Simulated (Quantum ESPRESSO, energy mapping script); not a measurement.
# MnS (Browneite): energy mapping under PBE+U (2 eV), QE, GBRV, part 2 of 2

Aim: the exchange couplings of MnS (Browneite) from the energies of a few collinear orders, and the ordering temperature that they give.

PBE with U = 2 eV on Mn d, ortho-atomic projectors; plane waves, U on orthogonalised atomic orbitals unless named otherwise, collinear spin, no spin–orbit coupling.

So far. Step 3 (Parallel start in cell A (4 atoms)): The run ends ferromagnetic.

## 4. Order 2: compensated +−, cell A of 4 atoms

Level of this step: PBE with U = 2 eV on Mn d, ortho-atomic projectors, GBRV potentials (Quantum ESPRESSO).

This order reverses 8 of the 12 neighbours at 3.96 Å and 0 of the 6 neighbours at 5.60 Å, counted for an average magnetic atom.

pw.in reads:

```
&control
  calculation = 'scf'
  prefix = 'pw'
  outdir = './tmp/'
  pseudo_dir = './pseudo/'
  verbosity = 'low'
/
&system
  ibrav = 0
  nat = 4
  ntyp = 3
  ecutwfc = 45
  ecutrho = 360
  nbnd = 33
  occupations = 'smearing'
  smearing = 'fd'
  degauss = 0.00367493
  nspin = 2
  starting_magnetization(1) = 0.3000
  starting_magnetization(2) = -0.3000
/
&electrons
  conv_thr = 1.0e-08
  electron_maxstep = 120
  mixing_beta = 0.3
  mixing_mode = 'plain'
/
ATOMIC_SPECIES
  Mn1 54.9380 Mn.upf
  Mn2 54.9380 Mn.upf
  S 32.0600 S.upf
CELL_PARAMETERS angstrom
  0.00000000 -2.80000000 -2.80000000
  0.00000000 2.80000000 -2.80000000
  5.60000000 0.00000000 0.00000000
ATOMIC_POSITIONS crystal
  Mn1 0.50000000 0.50000000 0.50000000
  Mn2 0.00000000 0.00000000 0.00000000
  S 0.00000000 0.50000000 0.75000000
  S 0.50000000 0.00000000 0.25000000
K_POINTS automatic
  5 5 4 0 0 0
HUBBARD {ortho-atomic}
U Mn1-3d 2
U Mn2-3d 2
```

Run with:

```sh
> OMP_NUM_THREADS=1 mpirun -n 4 pw.x -nk 4 -in pw.in > pw.out
```

Output:

```text
[banner, memory and clock lines left out]
Program PWSCF v.7.5 starts
[...]
unit-cell volume          =     592.5578 (a.u.)^3
     number of atoms/cell      =            4
[...]
number of electrons       =        42.00
     number of Kohn-Sham states=           33
     kinetic-energy cutoff     =      45.0000  Ry
     charge density cutoff     =     360.0000  Ry
     scf convergence threshold =      1.0E-08
[...]
Exchange-correlation=  SLA  PW   PBX  PBC
[...]
Hubbard projectors: ortho-atomic
     Hubbard parameters of DFT+U (Dudarev formulation) in eV:
[...]
atomic species   magnetization
[...]
8 Sym. Ops. (no inversion) found
[...]
number of k points=    18  Fermi-Dirac smearing, width (Ry)=  0.0037
[...]
Number of occupied Hubbard levels =   10.0000
     Atomic wfc used for Hubbard projectors are orthogonalized
[...]
iteration #  1     ecut=    45.00 Ry     beta= 0.30
[...]
Number of occupied Hubbard levels =    9.9079
     total energy              =    -470.45597362 Ry
     estimated scf accuracy    <       1.20541528 Ry
     total magnetization       =    -0.00 Bohr mag/cell
     absolute magnetization    =     9.25 Bohr mag/cell
     iteration #  2     ecut=    45.00 Ry     beta= 0.30
[...]
total energy              =    -470.70959965 Ry
     estimated scf accuracy    <       0.03837168 Ry
     total magnetization       =     0.00 Bohr mag/cell
     absolute magnetization    =     9.33 Bohr mag/cell
     iteration #  3     ecut=    45.00 Ry     beta= 0.30
[...]
total energy              =    -470.72369683 Ry
     estimated scf accuracy    <       0.02159967 Ry
     total magnetization       =     0.00 Bohr mag/cell
     absolute magnetization    =     9.34 Bohr mag/cell
[...]
total energy              =    -470.72699441 Ry
[...]
iteration # 12     ecut=    45.00 Ry     beta= 0.30
[...]
total energy              =    -470.72699443 Ry
     estimated scf accuracy    <       0.00000002 Ry
     total magnetization       =     0.00 Bohr mag/cell
     absolute magnetization    =     9.42 Bohr mag/cell
     iteration # 13     ecut=    45.00 Ry     beta= 0.30
[...]
Magnetic moment per site  (integrated on atomic sphere of radius R)
     atom   1 (R=0.253)  charge= 12.9301  magn=  4.1781
     atom   2 (R=0.253)  charge= 12.9307  magn= -4.1784
     atom   3 (R=0.253)  charge=  4.2266  magn= -0.0000
[...]
eigenvectors (columns):
[...]
occupation matrix ns (before diag.):
[...]
------------------------ ATOM    2 ------------------------
     Tr[ns(  2)] (up, down, total) =   0.40165  4.92335  5.32501
     Atomic magnetic moment for atom   2 =  -4.52170
     SPIN  1
     eigenvalues:
[...]
eigenvectors (columns):
[...]
occupation matrix ns (before diag.):
[...]
SPIN  2
     eigenvalues:
[...]
eigenvectors (columns):
[...]
occupation matrix ns (before diag.):
[...]
-0.000  0.000  0.000  0.993 -0.000
       0.000  0.000  0.000 -0.000  0.980
     Number of occupied Hubbard levels =   10.6500
 ------ SPIN UP ------------
          k = 0.0000 0.0000 0.0000 (  2983 PWs)   bands (ev):
   -74.7226 -69.8067 -43.4671 -43.4494 -43.4494 -38.6515 -38.6515 -38.6447
    -6.2729  -5.4049   1.7309   2.2647   2.2647   2.4360   3.3174   3.7445
     4.0603   4.0603   5.6702   6.1614   6.1614   8.7182   9.1456   9.3673
[...]
16.8853
          k = 0.1768 0.0000 0.0000 (  3015 PWs)   bands (ev):
[...]
16.0904
          k =-0.3536 0.0000-0.0000 (  2982 PWs)   bands (ev):
[...]
15.8081
          k = 0.0000 0.1414-0.1414 (  2996 PWs)   bands (ev):
[...]
k = 0.1768 0.1414-0.1414 (  3014 PWs)   bands (ev):
[...]
k =-0.3536 0.1414-0.1414 (  3008 PWs)   bands (ev):
[...]
k = 0.0000 0.2828-0.2828 (  3028 PWs)   bands (ev):
[...]
k =-0.3536 0.2828-0.2828 (  3004 PWs)   bands (ev):
[...]
------ SPIN DOWN ----------
          k = 0.0000 0.0000 0.0000 (  2983 PWs)   bands (ev):
[...]
k = 0.1768 0.0000 0.0000 (  3015 PWs)   bands (ev):
[...]
k =-0.3536 0.1414-0.4243 (  3016 PWs)   bands (ev):
[...]
k = 0.0000 0.0000-0.5657 (  3048 PWs)   bands (ev):
[...]
k = 0.1768 0.0000-0.5657 (  3029 PWs)   bands (ev):
[...]
16.4254
          k =-0.3536 0.0000-0.5657 (  3028 PWs)   bands (ev):
[...]
3.3202   3.9981   4.3780   4.7589   4.9667   8.8238   8.8642   9.4125
     9.4632   9.7631  12.7457  12.8793  12.9693  13.9320  14.1257  14.6925
    15.8776
     the Fermi energy is     7.4372 ev
!    total energy              =    -470.72699445 Ry
     estimated scf accuracy    <          1.8E-10 Ry
     smearing contrib. (-TS)   =      -0.00000000 Ry
     internal energy E=F+TS    =    -470.72699445 Ry
     The total energy is F=E-TS. E is the sum of the following terms:
     one-electron contribution =    -315.86024993 Ry
     hartree contribution      =     168.87491734 Ry
     xc contribution           =     -70.36857686 Ry
     ewald contribution        =    -253.43760863 Ry
     Hubbard energy            =       0.06452362 Ry
     total magnetization       =     0.00 Bohr mag/cell
     absolute magnetization    =     9.42 Bohr mag/cell
     convergence has been achieved in  13 iterations
```

The job ended after 25 s (4 MPI ranks of Arm Neoverse V1, shared host; peak memory 0.62 GiB).

Spin moment in the sphere by atom:

```csv
atom,spin moment in the sphere (μB)
Mn1,4.18
Mn2,-4.18
S3,0.00
S4,0.00
```

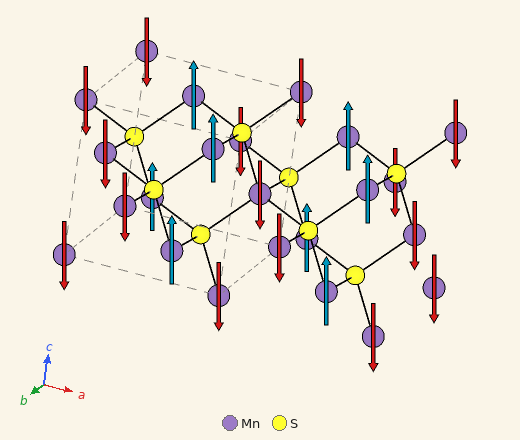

Spin moment in the sphere as arrows, the longest 4.18 μB. Up and down stand for the sign. Arrows give size and sign along the axis of quantisation, drawn up and down the page. The two directions have two colours. Bonds to atoms that aren't drawn are left out. 2×1×1 conventional cells are drawn. Some periodic images of atoms are drawn too.

The run ends antiferromagnetic, 171.34 meV a magnetic atom below the parallel order of its cell.

## 5. Order 3: parallel, cell B of 4 atoms

The parallel order again, as the reference for this cell.

This run holds the same structure in another cell (c 5.600 → 6.859 Å, α 90.0 → 73.2°, β 90.0 → 73.2°, γ 90.0 → 60.0°).

pw.in reads:

```
&control
  calculation = 'scf'
  prefix = 'pw'
  outdir = './tmp/'
  pseudo_dir = './pseudo/'
  verbosity = 'low'
/
&system
  ibrav = 0
  nat = 4
  ntyp = 2
  ecutwfc = 45
  ecutrho = 360
  nbnd = 38
  occupations = 'smearing'
  smearing = 'fd'
  degauss = 0.00367493
  nspin = 2
  starting_magnetization(1) = 0.3000
/
&electrons
  conv_thr = 1.0e-08
  electron_maxstep = 120
  mixing_beta = 0.3
  mixing_mode = 'plain'
/
ATOMIC_SPECIES
  Mn 54.9380 Mn.upf
  S 32.0600 S.upf
CELL_PARAMETERS angstrom
  0.00000000 -2.80000000 -2.80000000
  -2.80000000 0.00000000 -2.80000000
  2.80000000 2.80000000 -5.60000000
ATOMIC_POSITIONS crystal
  Mn 0.50000000 0.50000000 0.50000000
  Mn 0.00000000 0.00000000 0.00000000
  S 0.12500000 0.12500000 0.62500000
  S 0.62500000 0.62500000 0.12500000
K_POINTS automatic
  6 6 6 0 0 0
HUBBARD {ortho-atomic}
U Mn-3d 2
```

Output:

```text
[banner, memory and clock lines left out]
Program PWSCF v.7.5 starts
[...]
unit-cell volume          =     592.5578 (a.u.)^3
     number of atoms/cell      =            4
[...]
number of electrons       =        42.00
     number of Kohn-Sham states=           38
     kinetic-energy cutoff     =      45.0000  Ry
     charge density cutoff     =     360.0000  Ry
[...]
The total energy is F=E-TS. E is the sum of the following terms:
     one-electron contribution =    -315.72321104 Ry
     hartree contribution      =     168.83369562 Ry
     xc contribution           =     -70.42640050 Ry
     ewald contribution        =    -253.43760863 Ry
     Hubbard energy            =       0.05157141 Ry
     total magnetization       =    10.00 Bohr mag/cell
     absolute magnetization    =    10.00 Bohr mag/cell
     convergence has been achieved in  10 iterations
[key lines of the parts left out:]
!    total energy              =    -470.70195685 Ry
the Fermi energy is     7.6658 ev
```

It took 37 s on 4 MPI ranks; peak memory 0.66 GiB; 2.5 min of CPU time.

The run ends ferromagnetic. For each magnetic atom its energy differs from the parallel run of the first cell by -1.00 meV, an error that one common reference would have brought in.

## 6. Run 4 (compensated +−; cell B, 4 atoms)

This order reverses 6 of the 12 neighbours at 3.96 Å and 6 of the 6 neighbours at 5.60 Å, counted for an average magnetic atom.

pw.in: that of step 5 with these lines changed.

```diff
@@ -10,6 +10,6 @@
   nat = 4
-  ntyp = 2
+  ntyp = 3
   ecutwfc = 45
   ecutrho = 360
-  nbnd = 38
+  nbnd = 33
   occupations = 'smearing'
@@ -19,2 +19,3 @@
   starting_magnetization(1) = 0.3000
+  starting_magnetization(2) = -0.3000
 /
@@ -27,3 +28,4 @@
 ATOMIC_SPECIES
-  Mn 54.9380 Mn.upf
+  Mn1 54.9380 Mn.upf
+  Mn2 54.9380 Mn.upf
   S 32.0600 S.upf
@@ -34,4 +36,4 @@
 ATOMIC_POSITIONS crystal
-  Mn 0.50000000 0.50000000 0.50000000
-  Mn 0.00000000 0.00000000 0.00000000
+  Mn1 0.50000000 0.50000000 0.50000000
+  Mn2 0.00000000 0.00000000 0.00000000
   S 0.12500000 0.12500000 0.62500000
@@ -41,2 +43,3 @@
 HUBBARD {ortho-atomic}
-U Mn-3d 2
+U Mn1-3d 2
+U Mn2-3d 2
```

Output:

```text
[banner, memory and clock lines left out]
Program PWSCF v.7.5 starts
[...]
unit-cell volume          =     592.5578 (a.u.)^3
     number of atoms/cell      =            4
[...]
number of electrons       =        42.00
     number of Kohn-Sham states=           33
     kinetic-energy cutoff     =      45.0000  Ry
     charge density cutoff     =     360.0000  Ry
[...]
The total energy is F=E-TS. E is the sum of the following terms:
     one-electron contribution =    -315.82733361 Ry
     hartree contribution      =     168.86251669 Ry
     xc contribution           =     -70.38065917 Ry
     ewald contribution        =    -253.43760863 Ry
     Hubbard energy            =       0.06169306 Ry
     total magnetization       =     0.00 Bohr mag/cell
     absolute magnetization    =     9.52 Bohr mag/cell
     convergence has been achieved in  11 iterations
[key lines of the parts left out:]
!    total energy              =    -470.72139166 Ry
the Fermi energy is     7.6056 ev
```

It took 35 s on 4 MPI ranks; peak memory 0.7 GiB.

The run ends antiferromagnetic, 132.22 meV a magnetic atom below the parallel order of its cell.

## 7. Parallel start in cell C (6 atoms)

A new cell needs its own zero of energy.

pw.in reads:

```
&control
  calculation = 'scf'
  prefix = 'pw'
  outdir = './tmp/'
  pseudo_dir = './pseudo/'
  verbosity = 'low'
/
&system
  ibrav = 0
  nat = 6
  ntyp = 2
  ecutwfc = 45
  ecutrho = 360
  nbnd = 54
  occupations = 'smearing'
  smearing = 'fd'
  degauss = 0.00367493
  nspin = 2
  starting_magnetization(1) = 0.3000
/
&electrons
  conv_thr = 1.5e-08
  electron_maxstep = 120
  mixing_beta = 0.3
  mixing_mode = 'plain'
/
ATOMIC_SPECIES
  Mn 54.9380 Mn.upf
  S 32.0600 S.upf
CELL_PARAMETERS angstrom
  0.00000000 -2.80000000 -2.80000000
  -5.60000000 0.00000000 0.00000000
  2.80000000 5.60000000 -2.80000000
ATOMIC_POSITIONS crystal
  Mn 0.66666667 0.66666667 0.33333333
  Mn 0.33333333 0.33333333 0.66666667
  Mn 0.00000000 0.00000000 0.00000000
  S 0.16666667 0.41666667 0.33333333
  S 0.83333333 0.08333333 0.66666667
  S 0.50000000 0.75000000 0.00000000
K_POINTS automatic
  6 6 6 0 0 0
HUBBARD {ortho-atomic}
U Mn-3d 2
```

Output:

```text
[banner, memory and clock lines left out]
Program PWSCF v.7.5 starts
[...]
unit-cell volume          =     888.8366 (a.u.)^3
     number of atoms/cell      =            6
[...]
number of electrons       =        63.00
     number of Kohn-Sham states=           54
     kinetic-energy cutoff     =      45.0000  Ry
     charge density cutoff     =     360.0000  Ry
[...]
The total energy is F=E-TS. E is the sum of the following terms:
     one-electron contribution =    -473.58206911 Ry
     hartree contribution      =     253.24710760 Ry
     xc contribution           =    -105.63901339 Ry
     ewald contribution        =    -380.15641294 Ry
     Hubbard energy            =       0.07736210 Ry
     total magnetization       =    15.00 Bohr mag/cell
     absolute magnetization    =    15.00 Bohr mag/cell
     convergence has been achieved in  10 iterations
[key lines of the parts left out:]
!    total energy              =    -706.05303046 Ry
the Fermi energy is     7.6587 ev
```

Wall time 2.1 min (4 MPI ranks); peak memory 1.1 GiB; 8.4 min of CPU time.

The run ends ferromagnetic. For each magnetic atom its energy differs from the parallel run of the first cell by -1.43 meV, an error that one common reference would have brought in.

## 8. Uncompensated ++− start in cell C (6 atoms)

This order reverses 6.67 of the 12 neighbours at 3.96 Å and 2.67 of the 6 neighbours at 5.60 Å, counted for an average magnetic atom.

pw.in: that of step 7 with these lines changed.

```diff
@@ -10,6 +10,6 @@
   nat = 6
-  ntyp = 2
+  ntyp = 3
   ecutwfc = 45
   ecutrho = 360
-  nbnd = 54
+  nbnd = 49
   occupations = 'smearing'
@@ -19,2 +19,3 @@
   starting_magnetization(1) = 0.3000
+  starting_magnetization(2) = -0.3000
 /
@@ -27,3 +28,4 @@
 ATOMIC_SPECIES
-  Mn 54.9380 Mn.upf
+  Mn1 54.9380 Mn.upf
+  Mn2 54.9380 Mn.upf
   S 32.0600 S.upf
@@ -34,5 +36,5 @@
 ATOMIC_POSITIONS crystal
-  Mn 0.66666667 0.66666667 0.33333333
-  Mn 0.33333333 0.33333333 0.66666667
-  Mn 0.00000000 0.00000000 0.00000000
+  Mn1 0.66666667 0.66666667 0.33333333
+  Mn1 0.33333333 0.33333333 0.66666667
+  Mn2 0.00000000 0.00000000 0.00000000
   S 0.16666667 0.41666667 0.33333333
@@ -43,2 +45,3 @@
 HUBBARD {ortho-atomic}
-U Mn-3d 2
+U Mn1-3d 2
+U Mn2-3d 2
```

Output:

```text
[banner, memory and clock lines left out]
Program PWSCF v.7.5 starts
[...]
unit-cell volume          =     888.8366 (a.u.)^3
     number of atoms/cell      =            6
[...]
number of electrons       =        63.00
     number of Kohn-Sham states=           49
     kinetic-energy cutoff     =      45.0000  Ry
     charge density cutoff     =     360.0000  Ry
[...]
The total energy is F=E-TS. E is the sum of the following terms:
     one-electron contribution =    -473.76190928 Ry
     hartree contribution      =     253.30188773 Ry
     xc contribution           =    -105.56318800 Ry
     ewald contribution        =    -380.15641294 Ry
     Hubbard energy            =       0.09422960 Ry
     total magnetization       =     5.00 Bohr mag/cell
     absolute magnetization    =    14.21 Bohr mag/cell
     convergence has been achieved in  13 iterations
[key lines of the parts left out:]
!    total energy              =    -706.08539288 Ry
the Fermi energy is     7.4757 ev
```

It took 2.4 min on 4 MPI ranks; peak memory 1 GiB; 9.6 min of CPU time.

The run ends ferrimagnetic, 146.78 meV a magnetic atom below the parallel order of its cell.

## 9. From energies to couplings

Each energy difference is a sum of couplings weighted by the pairs that the order reverses. A few near shells are fitted to the differences by least squares. Energies are those extrapolated to zero occupation width, not the free energies F.

Energies from the parallel order of the same cell:

```csv
order,atoms,energy (meV a magnetic atom),moments (μB),moments kept as typed,"opposed neighbours at 3.96, 5.60 Å"
parallel in cell A,4,0.00,4.29,yes,"0, 0"
compensated +− in cell A,4,-171.34,4.18,yes,"8, 0"
parallel in cell B,4,0.00,4.29,yes,"0, 0"
compensated +− in cell B,4,-132.22,4.20,yes,"6, 6"
parallel in cell C,6,0.00,4.29,yes,"0, 0"
uncompensated ++− in cell C,6,-146.78,4.14 to 4.22,yes,"6.67, 2.67"
```

Couplings from the energies, with E = −Σ J e·e over ordered pairs:

| pair | distance (Å) | neighbours | J (meV) |
| --- | --- | --- | --- |
| Mn–Mn | 3.96 | 12 | -10.8 |
| Mn–Mn | 5.60 | 6 | -0.320 |

Adding the shell at 6.86 Å gives -11, -0.31 and 0.22 meV and a mean-field temperature of 354 K, an exact solve that tests nothing.

The script's first fit took in one more shell; these couplings, and the temperatures drawn from them, were computed anew from the same energies.

In mean field these couplings order at 328 K, and give a Curie–Weiss temperature of -1014 K.

## 10. Finite temperature

Mean field ignores fluctuations and overstates the ordering temperature, so the model is also sampled. The heat capacity peaks where order sets in.

Classical unit spins with these couplings on 8×8×6 copies of a cell that holds the lowest order (768 spins), heat-bath sweeps, cooled from random directions, 300 sweeps to settle and 900 measured at each temperature.

```
T (K)  order along the lowest pattern  net moment  heat capacity (k_B a spin)
 39.4                            0.03        0.01                        1.16
 73.2                            0.04        0.01                        1.19
  107                            0.05        0.01                        2.08
  141                            0.08        0.01                        1.06
  175                            0.07        0.01                        0.70
  209                            0.06        0.01                        0.56
  225                            0.06        0.01                        0.55
  259                            0.06        0.01                        0.53
  293                            0.05        0.02                        0.42
  327                            0.05        0.02                        0.36
  361                            0.05        0.02                        0.36
```

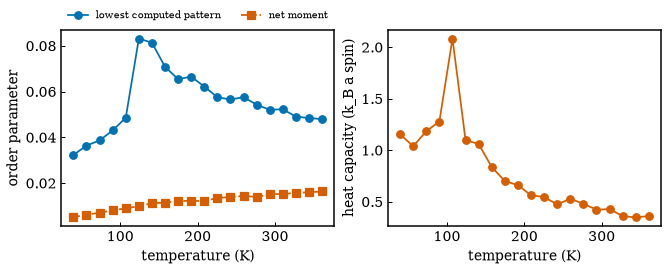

Order parameter and heat capacity against temperature.

The smoothed heat capacity peaks at 105 K. The order column follows one pattern alone; equivalent domains or another pattern share the rest.

## 11. Results

| Item | Value |
| --- | --- |
| lowest order tried | compensated +− in cell A |
| largest fitted value, Mn–Mn at 3.96 Å | -10.8 meV |
| ordering temperature, mean field | 328 K |
| heat-capacity peak, Monte Carlo | 105 K |

**Reading.** Of the orders tried, MnS (Browneite) prefers the order “compensated +− in cell A” under PBE+U (2 eV), QE, GBRV, with 8 of 12 neighbours at 3.96 Å and 0 of 6 neighbours at 5.60 Å opposed, and the heat capacity of the fitted model peaks near 105 K (Monte Carlo, classical spins). The model's best pattern is not among the orders that were run. The largest fitted coupling is the Mn–Mn pair at 3.96 Å, antiferromagnetic at -11 meV, across a ligand at about 109°. The orders also reverse pairs at 6.86 and 7.92 Å, which are not fitted, so the fitted values hold their part too. With 3 differences for 2 couplings the fit misses by 1.6 meV at most, a small part of the spread. Taking in the shell at 6.86 Å as well gives -11, -0.31 and 0.22 meV and a mean-field temperature of 354 K. The shorter fit, which has an equation to spare, is the one used. In the fitted orders moments change by up to 3.6 % against the parallel run of the same cell, so their size stays put. Monte Carlo puts the peak at 0.32 of the mean-field temperature, low enough to point to frustration or weakly coupled layers or chains. In tests on simple cubic and body-centred models such peaks lay 5 to 6 % under the bulk value. On cooling, the order along the one computed pattern stays at or under 0.08: the model settles in an equivalent domain, a degenerate mixture or another order. The Curie–Weiss temperature is 9.7 times the peak temperature in size, a mark of frustration. The parallel order holds 5 μB a magnetic atom, spin 2.5; the common factor (S+1)/S would raise the classical 105 K to 147 K, a correction that often overshoots.

[Logs and program files are shortened in this print: banners, set-up blocks, solver, clock and traceback lines can be left out without a mark of their own.]

[Logs are printed without paths, hosts, clocks, repeated set-up lines and the standing remarks that a program may print on its own settings, such as how far it seeks lower states.]

[Hosts, paths, dates, database ids (printed as entryN), source tags and the programs' standing remarks are cut or masked in the printed files.]

[Where a cell is said to come from a database of computed structures, the database is the Materials Project.]
